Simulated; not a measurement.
**Energy of Ti along an even scaling of the cell**

System: Ti (P2₁/m, 2 atoms in the cell).
Method: DFT PBEsol, scalar-relativistic, plane waves, PAW, PAW set soft_1, no spin polarisation.

The 5 runs differ only in the geometry, by an even scaling of the cell at fixed fractional positions. The structure derives from an entry of the Crystallography Open Database.

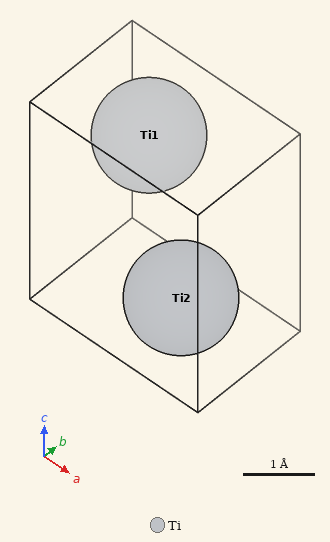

Figure 1. The structure of run 3 (spheres-only view of the cell of the calculation, set on other vectors, seen slightly off an axis; atoms are numbered from 1 in the order of the input).

### Input of run 3
```yaml
crystal:
  lattice:
    - [2.9001878204, 0.0, 0.0]
    - [-1.4500939102, 2.5116363282, 0.0]
    - [0.0, 0.0, 4.5908109184]
  atoms:
    - { symbol: Ti, position: [0.2526489037, 0.6666666667, 0.25] }
    - { symbol: Ti, position: [0.7473510963, 0.3333333333, 0.75] }
basis:
  ecutwfc: 520.0
kpoints:
  mp_grid: { grid: [18, 18, 10] }
hamiltonian:
  xc: pbesol
  pseudopotentials: { kind: paw, paw: { folder: soft_1 } }
scf:
  occupations: { method: gaussian, width: 0.15 }
output:
  forces: true
  stress: true
  eigenvalues: true
```

Command:
```bash
dft run input.yaml --threads 1 --pin off --max-ram 2048MiB --backend cpu --events-out ev --progress --plain --runs-dir out
```

Lattice vectors (Å) and fractional positions of run 3:
```
   2.900188    0.000000    0.000000
  -1.450094    2.511636    0.000000
   0.000000    0.000000    4.590811
Ti  0.252649  0.666667  0.250000
Ti  0.747351  0.333333  0.750000
```

Run 4 differs from it as follows:
```diff
-    - [2.9001878204, 0.0, 0.0]
-    - [-1.4500939102, 2.5116363282, 0.0]
-    - [0.0, 0.0, 4.5908109184]
+    - [2.9364401681, 0.0, 0.0]
+    - [-1.4682200841, 2.5430317823, 0.0]
+    - [0.0, 0.0, 4.6481960549]
```

### Results, with one run withheld

| run | volume per atom (Å³) | free energy per atom, from the lowest run given (meV) | pressure (GPa) |
| --- | --- | --- | --- |
| 1 | 15.497 | 26.32 | 8.53 |
| 2 | 16.101 | 4.15 | 3.38 |
| 3 | 16.720 | 0.00 | −1.10 |
| 4 | 17.355 | ? | ? |
| 5 | 18.006 | 39.45 | −8.31 |

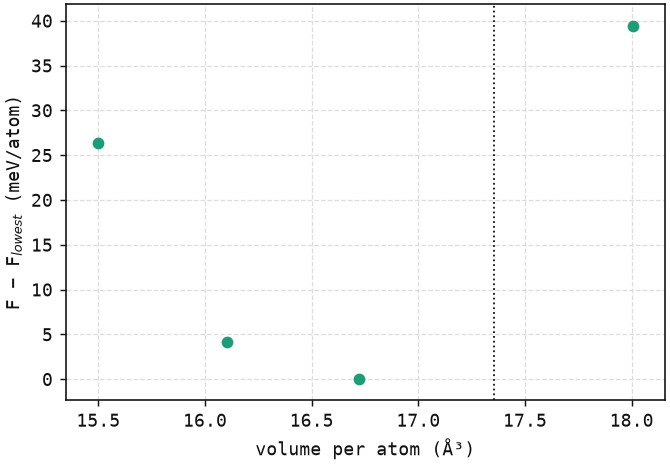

Figure 2. Free energy per atom of the runs given; the dotted line marks run 4.

Fit the runs given and predict run 4.

A quadratic polynomial in V^(−2/3) (the Birch–Murnaghan form), fitted to the 4 runs given, misses them by at most 0.10 meV per atom. With x = V^(−2/3) − 0.15405 Å⁻², it reads F = −0.53662 + 80.768 x + 5.6466e+05 x² (meV per atom). At run 4 it gives 12.45 meV per atom, and the run itself gives 12.27. The slope of the fit gives a pressure −dF/dV of −4.97 GPa there, and the run prints −4.98 GPa. The fit has its minimum at 16.550 Å³ per atom, where V d²F/dV² gives 115 GPa. Cell shape and fractional positions are held, so this is the stiffness under even scaling; the relaxed bulk modulus wasn't computed.

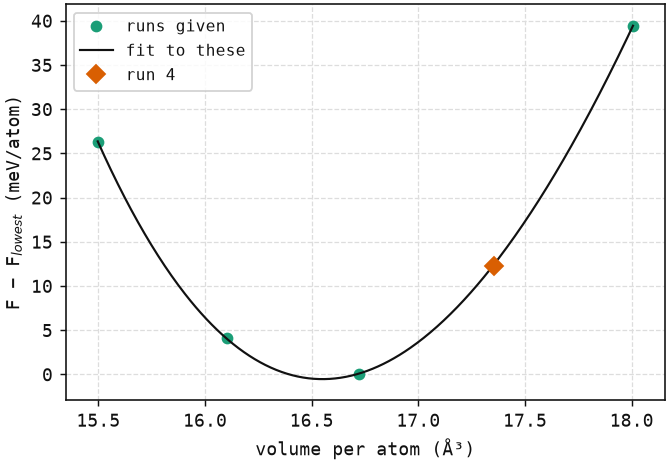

Figure 3. The fit and the withheld run.

### Output, shortened to warnings, some set-up lines, iterations and results (run 4)
```
Warning: [file] the record states the generating functional pbe (its physics header spells it `PBE`), which answers neither for hamiltonian.xc's functional nor for the pbesol family's — results may be inconsistent (PPs are generated against a specific XC)
Basis set: ecut = 520 eV, 965 PW (Γ), exchange–correlation on 48×48×72 points (8 copies of the dense FFT grid, shifted against one another)
Symmetry: 4 space group operations
k-points: 984 of 3240
Initial density: superposition of atomic densities (chi_scale 0.1, normalization cell)
[...]
SCF iter   1: F=—  HF=-4948.101133 eV  |F-HF|=—  |Δ(HF+E_count)|=         —  Δρ=6.00e-2  dr2=1.31e0  ethr=3.10e-3  ⟨swp⟩=3.3  Hψ=60389  notcnv=0
SCF iter   2: F=—  HF=-4947.782190 eV  |F-HF|=—  |Δ(HF+E_count)|=   3.19e-1  Δρ=2.99e-2  dr2=3.49e-1  ethr=3.10e-3  ⟨swp⟩=2.5  Hψ=31262  notcnv=0
SCF iter   3: F=—  HF=-4947.672631 eV  |F-HF|=—  |Δ(HF+E_count)|=   1.10e-1  Δρ=1.83e-3  dr2=5.19e-4  ethr=1.46e-3  ⟨swp⟩=2.3  Hψ=25540  notcnv=0
SCF iter   4: F=—  HF=-4947.673219 eV  |F-HF|=—  |Δ(HF+E_count)|=   5.88e-4  Δρ=3.81e-4  dr2=3.12e-5  ethr=2.16e-6  ⟨swp⟩=2.2  Hψ=28390  notcnv=0
SCF iter   5: F=—  HF=-4947.673217 eV  |F-HF|=—  |Δ(HF+E_count)|=   1.70e-6  Δρ=1.33e-4  dr2=3.91e-6  ethr=1.30e-7  ⟨swp⟩=2.0  Hψ=25536  notcnv=0
SCF iter   6: F=-4947.673216 eV  HF=-4947.673216 eV  |F-HF|=3.46e-8  |Δ(HF+E_count)|=   1.09e-6  Δρ=1.44e-5  dr2=4.10e-8  ethr=4.17e-10  ⟨swp⟩=3.2  Hψ=62952  notcnv=0
SCF 1 converged in 6 iterations: F = -4947.673216 eV  dr2 = 4.10e-8
SCF converged after 6 iterations
Free energy (F): -4947.673216 eV
Harris-Foulkes:  -4947.673216 eV  (|F-HF|=3.46e-8)
Internal energy: -4947.640540 eV  (E = F + TS)
E sigma→0 (E₀):  -4947.656878 eV
Entropy (-TS):   -0.032677 eV (-16.338 meV/atom)
Fermi energy:    13.029145 eV
--- Per-component energies (eV) ---
  E_band       = -317.096724
  E_kinetic    = 562.185118
  E_local      = -1755.045902  (includes V_loc(G=0)·N_el)
  E_nonlocal   = 124.080521
  E_hartree    = 694.382658
  E_xc         = -230.120654
  E_vxc        = -289.468414  (∫ρ·V_xc dr)
  E_paw        = -2034.744574  (= ΣΔE_a)
  E_vpaw       = -347.608357  (= ΣTr[D̂ρ^β])
  E_aug_tail   = -0.000055  (compensation charges beyond the density's cutoff)
  E_ewald      = -2308.656420
  E_core_change = 0.278769  (= ΣΔE_core)
  E_smearing   = -0.032677  (= −TS)
  E_closure    = 0.000000  (closes the sum)
  Σ components = -4947.673216   (vs F -4947.673216, Δ=0.00e0)
--- Forces (eV/Å), atoms counted from 1 ---
  atom   1  Ti     0.42411087     0.05839700     0.00000000
  atom   2  Ti    -0.42411087    -0.05839700     0.00000000
  max |Σ_I F_I| component: 5.55e-17 eV/Å
--- Stress (GPa, compression-positive) ---
       -4.929913       3.815211       0.000000
        3.815212      -6.880248       0.000000
        0.000000       0.000000      -3.122185
  P = ⅓ Tr σ = -4.9774 GPa (-49.774 kbar)
```

The program warns: the PAW datasets were made with another functional.

Run times: 5 timed runs behind this (PBEsol single point; inputs of 2 atoms) needed 54 to 78 s of wall time each (median 56 s), on one thread of Arm Neoverse N1. The hosts were shared, and the program was a development build.
